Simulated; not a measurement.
## Collinear magnetic orders of CaCo2P2

A self-consistent run ends on one state, which hangs on the start. Several orders of CaCo2P2 are therefore started and their energies compared.

Calculated with an electronic-structure code; PBEsol; plane-wave spin-polarised DFT, collinear, default PAW files, self-consistent single point.

**Measured values to reproduce.**

“Physical Properties of Metallic Antiferromagnetic CaCo1.86As2 Single Crystals” (2014, arxiv:1402.6725) quotes from earlier work for CaCo2P2, ThCr2Si2-type (literature value): moment (ordered moment per Co, in ab plane) 0.32 ± 0.02 μB [Literature value cited for comparison].

In doubt: warnings of the run leave room for a lower electronic state (step 3), so energies may not be the lowest and differences between runs may mislead.

### 1. The structure

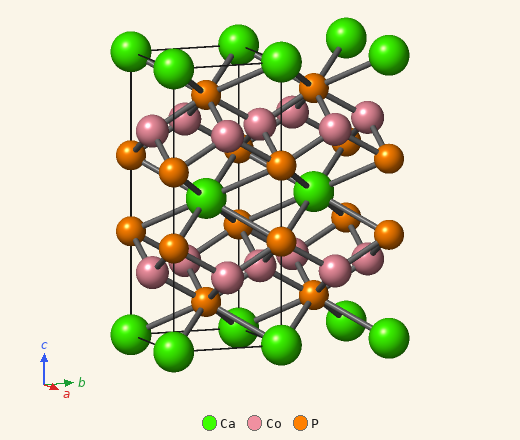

The starting structure, seen slightly off an axis (calcium green, cobalt pink, phosphorus orange). 1×2×1 cells are drawn. This picture shows the conventional cell, with its axes. Some periodic images of atoms are drawn too.

Structure file:

```cif
data_structure
_symmetry_space_group_name_H-M 'I4/mmm'
_symmetry_Int_Tables_number 139
_cell_length_a 3.8455
_cell_length_b 3.8455
_cell_length_c 9.5199
_cell_angle_alpha 90.000
_cell_angle_beta 90.000
_cell_angle_gamma 90.000
_cell_volume 140.78
loop_
_atom_site_label
_atom_site_type_symbol
_atom_site_symmetry_multiplicity
_atom_site_Wyckoff_symbol
_atom_site_fract_x
_atom_site_fract_y
_atom_site_fract_z
_atom_site_occupancy
Ca1 Ca 2 a 0.00000 0.00000 0.00000 1
Co1 Co 4 d 0.50000 0.00000 0.25000 1
P1 P 4 e 0.50000 0.50000 0.13433 1
```

### 2. Order 1, typed as ferro ++

The density is converged from the given moments; the state reached depends on that start.

All moments start parallel, the simplest order.

File input.yaml:

```yaml
crystal:
  lattice:
    - [-1.922761238, 1.922761238, 4.7599417036]
    - [1.922761238, -1.922761238, 4.7599417036]
    - [1.922761238, 1.922761238, -4.7599417036]
  atoms:
    - { symbol: Ca, position: [0.0, 0.0, 0.0] }
    - { symbol: Co, position: [0.25, 0.75, 0.5], spin: 2.0 }
    - { symbol: Co, position: [0.75, 0.25, 0.5], spin: 2.0 }
    - { symbol: P, position: [0.6343299, 0.6343299, 0.0] }
    - { symbol: P, position: [0.3656701, 0.3656701, 0.0] }
magnetization:
  spin_polarized: true
kpoints:
  mp_grid: { grid: [12, 12, 12] }
hamiltonian:
  xc: pbesol
scf:
  occupations: { method: fermi_dirac, width: 0.05 }
  lower_state_search: "off"
checkpoint:
  write: ground.run
  compress: false
  write_wavefunctions: false
  write_every: 100000
```

Command:

```sh
$ dft run input.yaml --threads 4 --pin off --max-ram 8192MiB --backend cpu --events-out ev --progress --plain --runs-dir out
```

Numbers of over 12 decimals in the logs are rounded to 6 here.

The program printed:

```text
basis.fft_grid_basis auto: the FFT boxes are laid along the combinations [[1, 0, 1], [0, 1, 1], [0, 0, 1]] of the cell's own vectors, 3.846, 3.846 and 5.482 Å long. The dense box has 27×27×40 points. Along the cell's own vectors, as sized, it would have 40×40×40, 2.19 times as many. Of the 16 symmetry operations that the crystal satisfies within crystal.symmetry.tolerance (time reversal apart; of a slab, those that k [...]
Engine: dft, aarch64-unknown-linux-gnu
Pseudopotentials: kind: paw
Pseudopotential: Ca, paw, valence charge 10, recommended cutoff 420 eV (normal), Ca.paw
Pseudopotential: Co, paw, valence charge 17, recommended cutoff 420 eV (normal), Co.paw
Pseudopotential: P, paw, valence charge 5, recommended cutoff 420 eV (normal), P.paw
Functional definition: PBEsol
  exchange = pbesol_x
  correlation = pbesol_c
Crystal: 5 atoms, lattice volume = 70.390 Å³
Basis set: ecut = 420 eV, 1371 PW (Γ), FFT grids on a1+a3, a2+a3, a3
Bands: 35, of which v1, the nominal top of the filled ones, is band 27 counted from 1 (26 counted from 0)
Symmetry: 16 space group operations
Space group: I4/mmm (ITA 139), of the structure as read, at distance tolerance 4.1e-5 Å
Magnetic group: BNS 139.531 (UNI 1191), of the structure as read, at distance tolerance 4.1e-5 Å
k-points: 163 of 1728
Non-local potential: Ca, projectors of the file, l = 0: 3, l = 1: 2, l = 2: 2
Non-local potential: Co, projectors of the file, l = 0: 3, l = 1: 2, l = 2: 3, l = 3: 1
Non-local potential: P, projectors of the file, l = 0: 2, l = 1: 2, l = 2: 2
PAW form: soft (Blöchl's): semilocal exchange-correlation on the pseudo side does not see the compensation charge
PAW frozen core: Ca, regenerated for the run's functional, and the local potential with it (the file was generated under x = pbe(κ = 0.804, μ = 0.219515), c = pbe(β = 0.066725))
PAW frozen core: Co, regenerated for the run's functional, and the local potential with it (the file was generated under x = pbe(κ = 0.804, μ = 0.219515), c = pbe(β = 0.066725))
PAW frozen core: P, regenerated for the run's functional, and the local potential with it (the file was generated under x = pbe(κ = 0.804, μ = 0.219515), c = pbe(β = 0.066725))
PAW one-centre angular grid: Ca, 110 points (default); XC on 64 Gauss nodes
PAW one-centre angular grid: Co, 590 points (default); XC on 64 Gauss nodes
PAW one-centre angular grid: P, 110 points (default); XC on 64 Gauss nodes
Initial density: superposition of atomic densities (chi_scale 0.1, normalization cell, long waves kept (reshape's long-wave potential 0.00 eV rms))
Starting moments: Σ|m| = 4 μB on 2 of 5 sites
Initial wavefunctions: pseudopotential atomic-orbital guess
Functional: x = pbesol(κ = 0.804, μ = 0.123457), c = pbesol(β = 0.046)
SCF iter   1: F=—  HF=-13465.177811 eV  |F-HF|=—  |Δ(HF+E_count)|=         —  Δρ=1.17e-1 (↑1.17e-1 ↓3.56e-2)  dr2=9.33e0  dr2_m=1.65e0  M=2.146 μB ∫|m|=2.546 μB  β_m=0.30  ethr=3.10e-3  ⟨swp⟩=7.9  Hψ=55374  notcnv=0  defer=10
preconditioner: auto → Kerker (q_TF=auto, 2.610 Å⁻¹)  [metal: Δε(μ)=0.005 eV  Ē_g=10.106 eV  σ=0.050 eV  W_gap=0.02  n_scr=22 (ndim 8)  ℏωp=26.6 eV  f_vac=0.000  D(μ)=3.20/eV (n_scr^D=32)]
spin=Collinear: Kerker preconditioning applied to the charge; magnetization (m = ρ↑ − ρ↓) channel mixes plain (no charge-response kernel on spin).
SCF iter   2: F=—  HF=-13464.505072 eV  |F-HF|=—  |Δ(HF+E_count)|=   6.73e-1  Δρ=7.77e-2 (↑3.23e-2 ↓7.77e-2)  dr2=2.08e0  dr2_m=1.77e0  M=1.804 μB ∫|m|=2.050 μB  β_m=0.30  ethr=3.10e-3  ⟨swp⟩=2.7  Hψ=25275  notcnv=0  defer=542
SCF iter   3: F=—  HF=-13464.404158 eV  |F-HF|=—  |Δ(HF+E_count)|=   1.01e-1  Δρ=4.32e-2 (↑4.32e-2 ↓4.02e-2)  dr2=4.37e-1  dr2_m=1.03e0  M=1.726 μB ∫|m|=1.992 μB  β_m=0.30  ethr=3.10e-3  ⟨swp⟩=2.0  Hψ=17846  notcnv=0  defer=570
SCF iter   4: F=—  HF=-13464.394202 eV  |F-HF|=—  |Δ(HF+E_count)|=   9.96e-3  Δρ=3.43e-2 (↑3.09e-2 ↓3.43e-2)  dr2=3.67e-2  dr2_m=6.78e-1  M=1.650 μB ∫|m|=1.886 μB  β_m=0.30  ethr=8.09e-4  ⟨swp⟩=3.4  Hψ=21590  notcnv=0  defer=566
SCF iter   5: F=—  HF=-13464.437701 eV  |F-HF|=—  |Δ(HF+E_count)|=   4.35e-2  Δρ=3.27e-2 (↑2.14e-2 ↓3.27e-2)  dr2=9.54e-2  dr2_m=4.68e-1  M=1.571 μB ∫|m|=1.787 μB  β_m=0.30  ethr=6.79e-5  ⟨swp⟩=2.2  Hψ=18837  notcnv=0  defer=564
SCF iter   6: F=—  HF=-13464.453785 eV  |F-HF|=—  |Δ(HF+E_count)|=   1.61e-2  Δρ=2.38e-2 (↑2.38e-2 ↓2.00e-2)  dr2=7.11e-3  dr2_m=3.10e-1  M=1.508 μB ∫|m|=1.722 μB  β_m=0.30  ethr=6.79e-5  ⟨swp⟩=2.2  Hψ=16668  notcnv=0  defer=556
SCF iter   7: F=—  HF=-13464.478600 eV  |F-HF|=—  |Δ(HF+E_count)|=   2.48e-2  Δρ=2.02e-2 (↑2.02e-2 ↓1.64e-2)  dr2=7.04e-3  dr2_m=2.15e-1  M=1.451 μB ∫|m|=1.654 μB  β_m=0.30  ethr=1.32e-5  ⟨swp⟩=2.1  Hψ=16565  notcnv=0  defer=527
SCF iter   8: F=—  HF=-13464.493856 eV  |F-HF|=—  |Δ(HF+E_count)|=   1.53e-2  Δρ=1.54e-2 (↑1.54e-2 ↓1.50e-2)  dr2=1.99e-4  dr2_m=1.49e-1  M=1.406 μB ∫|m|=1.595 μB  β_m=0.30  ethr=1.30e-5  ⟨swp⟩=2.4  Hψ=21418  notcnv=0  defer=525
Mixer restart at iter 8: flushing history
spin-set hold released at iteration 8 (site moments contracting): the magnetisation degrees of freedom join the quasi-Newton model from the next iteration; the mixer history was flushed
SCF iter   9: F=—  HF=-13464.503543 eV  |F-HF|=—  |Δ(HF+E_count)|=   9.69e-3  Δρ=1.28e-2 (↑1.27e-2 ↓1.28e-2)  dr2=6.18e-5  dr2_m=1.05e-1  M=1.366 μB ∫|m|=1.545 μB  β_m=0.42  ethr=3.68e-7  ⟨swp⟩=2.1  Hψ=19813  notcnv=0  defer=517
SCF iter  10: F=—  HF=-13464.523065 eV  |F-HF|=—  |Δ(HF+E_count)|=   1.95e-2  Δρ=5.87e-3 (↑5.87e-3 ↓3.43e-3)  dr2=2.81e-3  dr2_m=1.39e-2  M=1.235 μB ∫|m|=1.375 μB  β_m=0.52  ethr=1.14e-7  ⟨swp⟩=3.0  Hψ=25669  notcnv=0  defer=519
SCF iter  11: F=—  HF=-13464.525561 eV  |F-HF|=—  |Δ(HF+E_count)|=   2.50e-3  Δρ=1.25e-3 (↑8.34e-4 ↓1.25e-3)  dr2=1.91e-3  dr2_m=1.68e-4  M=1.165 μB ∫|m|=1.280 μB  β_m=0.53  ethr=1.14e-7  ⟨swp⟩=2.5  Hψ=23757  notcnv=0  defer=518
SCF iter  12: F=—  HF=-13464.525512 eV  |F-HF|=—  |Δ(HF+E_count)|=   4.87e-5  Δρ=3.20e-4 (↑2.93e-4 ↓3.20e-4)  dr2=2.34e-5  dr2_m=5.65e-5  M=1.163 μB ∫|m|=1.276 μB  β_m=0.77  ethr=1.14e-7  ⟨swp⟩=2.0  Hψ=20147  notcnv=0  defer=517
SCF iter  13: F=—  HF=-13464.525606 eV  |F-HF|=—  |Δ(HF+E_count)|=   9.38e-5  Δρ=2.35e-4 (↑2.35e-4 ↓1.98e-4)  dr2=9.53e-5  dr2_m=1.01e-6  M=1.162 μB ∫|m|=1.270 μB  β_m=0.85  ethr=4.33e-8  ⟨swp⟩=2.0  Hψ=19791  notcnv=0  defer=517
SCF iter  14: F=—  HF=-13464.525598 eV  |F-HF|=—  |Δ(HF+E_count)|=   7.50e-6  Δρ=2.33e-5 (↑2.11e-5 ↓2.33e-5)  dr2=1.24e-6  dr2_m=3.35e-8  M=1.162 μB ∫|m|=1.268 μB  β_m=0.81  ethr=4.33e-8  ⟨swp⟩=2.0  Hψ=14170  notcnv=0  defer=516
SCF iter  15: F=—  HF=-13464.525598 eV  |F-HF|=—  |Δ(HF+E_count)|=   8.00e-8  Δρ=2.03e-5 (↑2.03e-5 ↓1.97e-5)  dr2=7.57e-7  dr2_m=9.43e-10  M=1.162 μB ∫|m|=1.268 μB  β_m=0.90  ethr=2.30e-9  ⟨swp⟩=2.1  Hψ=17549  notcnv=0  defer=516
SCF iter  16: F=-13464.525598 eV  HF=-13464.525598 eV  |F-HF|=2.21e-8  |Δ(HF+E_count)|=   6.92e-8  Δρ=3.06e-6 (↑2.53e-6 ↓3.06e-6)  dr2=3.20e-8  dr2_m=3.97e-10  M=1.162 μB ∫|m|=1.268 μB  ethr=1.85e-10  ⟨swp⟩=1.5  Hψ=24805  notcnv=0
SCF 1 converged in 16 iterations: F = -13464.525598 eV  dr2 = 3.20e-8
  greatest PAW one-centre occupation: 1.001 electrons in one spin orbital (limit 2), on the Co atom at site 2 (counted from 0), in its partial waves of l = 1
SCF converged after 16 iterations
Magnetization: 1.1620 μB (27.5810 up, 26.4190 down)
Absolute magnetization: 1.2688 μB (∫|ρ↑−ρ↓|, with the PAW one-centre terms)
Spin contamination: 0.0223 ħ² per cell (⟨S²⟩ above its minimum at these occupations)
Per-site moments (μB) at R_I (Å): [(0.00709458, 1.239517), (0.565583, 0.914000), (0.565583, 0.914000), (0.00618577, 0.914000), (0.00618577, 0.914000)]
Free energy (F): -13464.525598 eV
Harris-Foulkes:  -13464.525598 eV  (|F-HF|=2.21e-8)
Internal energy: -13464.503752 eV  (E = F + TS)
E sigma→0 (E₀):  -13464.514675 eV
Entropy (-TS):   -0.021846 eV (-4.369 meV/atom)
Fermi energy:    13.556866 eV
--- Per-component energies (eV) ---
  E_band       = -676.702521
  E_kinetic    = 1341.125944
  E_local      = -8737.728074  (includes V_loc(G=0)·N_el)
  E_nonlocal   = 1047.734296
  E_hartree    = 3721.655649
  E_xc         = -579.137636
  E_vxc        = -708.526461  (∫ρ·V_xc dr)
  E_paw        = -4914.647577  (= ΣΔE_a)
  E_vpaw       = -1062.621866  (= ΣTr[D̂ρ^β])
  E_aug_tail   = 0.000116  (compensation charges beyond the density's cutoff)
  E_ewald      = -5344.094295
  E_core_change = 0.587825  (= ΣΔE_core)
  E_smearing   = -0.021846  (= −TS)
  E_closure    = -0.000000  (closes the sum)
  Σ components = -13464.525598   (vs F -13464.525598, Δ=0.00e0)
```

The job ended after 17 s (4 threads of Arm Neoverse V1, shared host; peak memory 0.77 GiB; 64 s of CPU time).

The column dr2 measures how far the density is from self-consistency, as an energy; F and HF (Harris–Foulkes) agree once it is small.

Site moment by atom:

| atom | site moment (μB) |
| --- | --- |
| Ca1 | 0.007 |
| Co2 | 0.566 |
| Co3 | 0.566 |
| P4 | 0.006 |
| P5 | 0.006 |

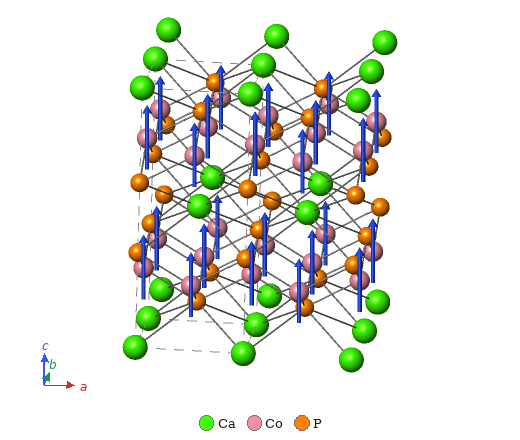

Site moment as arrows, the longest 0.566 μB. Up and down stand for the sign. Arrows give size and sign along the axis of quantisation, drawn up and down the page. 2×2×1 conventional cells are drawn. Some periodic images of atoms are drawn too.

The run ends ferromagnetic, with moments up to 0.566 μB.

### 3. Start 2: antiferro +−

Now an order with opposed moments, at the same cutoff and smearing.

Edit input.yaml of step 2 so:

```diff
@@ -8,3 +8,3 @@
     - { symbol: Co, position: [0.25, 0.75, 0.5], spin: 2.0 }
-    - { symbol: Co, position: [0.75, 0.25, 0.5], spin: 2.0 }
+    - { symbol: Co, position: [0.75, 0.25, 0.5], spin: -2.0 }
     - { symbol: P, position: [0.6343299, 0.6343299, 0.0] }
```

The program printed:

```text
[...]
Crystal: 5 atoms, lattice volume = 70.390 Å³
Basis set: ecut = 420 eV, 1371 PW (Γ), FFT grids on a1+a3, a2+a3, a3
Bands: 35, of which v1, the nominal top of the filled ones, is band 27 counted from 1 (26 counted from 0)
Symmetry: 8 space group operations
[...]
k-points: 163 of 1728 (time reversal used)
[...]
Starting moments: Σ|m| = 4 μB on 2 of 5 sites
Starting magnetic order: antiferromagnet; an inversion exchanges its spin sublattices: spin-degenerate at every k-point
[...]
SCF iter   1: F=—  HF=-13465.071668 eV  |F-HF|=—  |Δ(HF+E_count)|=         —  Δρ=9.59e-2 (↑9.59e-2 ↓9.59e-2)  dr2=1.16e1  dr2_m=2.11e0  M=-0.000 μB ∫|m|=2.374 μB  β_m=0.30  ethr=3.10e-3  ⟨swp⟩=7.5  Hψ=54670  notcnv=0  defer=63
[...]
SCF iter  25: F=-13464.465230 eV  HF=-13464.465230 eV  |F-HF|=3.10e-9  |Δ(HF+E_count)|=  5.31e-10  Δρ=1.43e-6 (↑1.43e-6 ↓1.07e-6)  dr2=3.34e-9  dr2_m=4.14e-11  M=-0.000 μB ∫|m|=0.000 μB  ethr=5.20e-11  ⟨swp⟩=1.0  Hψ=24563  notcnv=0
WARN: the starting moments were not kept: the SCF closed with an absolute magnetisation of 3.1e-5 μB, where they sum to 4 μB in size (2 sites). That is at most 0.1 of that sum. Measured as dr2_m measures the in/out step, that magnetisation stands 1.0e-9 eV from none, at or under the dr2_threshold of 1.0e-7 eV: it is no larger than a step whose dr2_m would equal this threshold. The system may hold no moment; this SCF  [...]
The SCF converged. Along the directions that its mixing steps explored, a Ritz value of the dielectric operator 1 − χ₀K read negative at each of the last 4 readings (its real part and the size of its imaginary part sum to between -0.68 and -0.68).
SCF 1 converged in 25 iterations: F = -13464.465230 eV  dr2 = 3.34e-9
[...]
No search for a lower state was made along the close's negative reading: the deck asks for none (scf.lower_state_search: off) (following: asked_to_warn; scf.lower_state_search in the input reference).
SCF converged after 25 iterations
Magnetization: -0.0000 μB (27.0000 up, 27.0000 down)
Absolute magnetization: 0.0000 μB (∫|ρ↑−ρ↓|, with the PAW one-centre terms)
[...]
Per-site moments (μB) at R_I (Å): [(-4.585806859966468e-8, 1.239517), (8.492001193743127e-6, 0.914000), (-1.524477111080626e-5, 0.914000), (-1.2872984620524258e-7, 0.914000), (-1.2872984609141154e-7, 0.914000)]
Free energy (F): -13464.465230 eV
[...]
Internal energy: -13464.417786 eV  (E = F + TS)
E sigma→0 (E₀):  -13464.441508 eV
Entropy (-TS):   -0.047445 eV (-9.489 meV/atom)
Fermi energy:    13.594057 eV
[...]
```

It took 45 s on 4 threads; peak memory 0.8 GiB.

The site moment vanishes on all atoms.

The run ends non-magnetic by the rule used here (no moment over 0.15 μB; the largest is 0.000), 12.1 meV an atom above the first run in free energy.

[end of part 1 of 2]

[Logs and program files are shortened in this print: banners, set-up blocks, solver, clock and traceback lines can be left out without a mark of their own.]

[Logs are printed without paths, hosts, clocks, repeated set-up lines and the standing remarks that a program may print on its own settings, such as how far it seeks lower states.]

[Hosts, paths, dates, database ids (printed as entryN), source tags and the programs' standing remarks are cut or masked in the printed files.]

[Where a cell is said to come from a database of computed structures, the database is the Materials Project.]
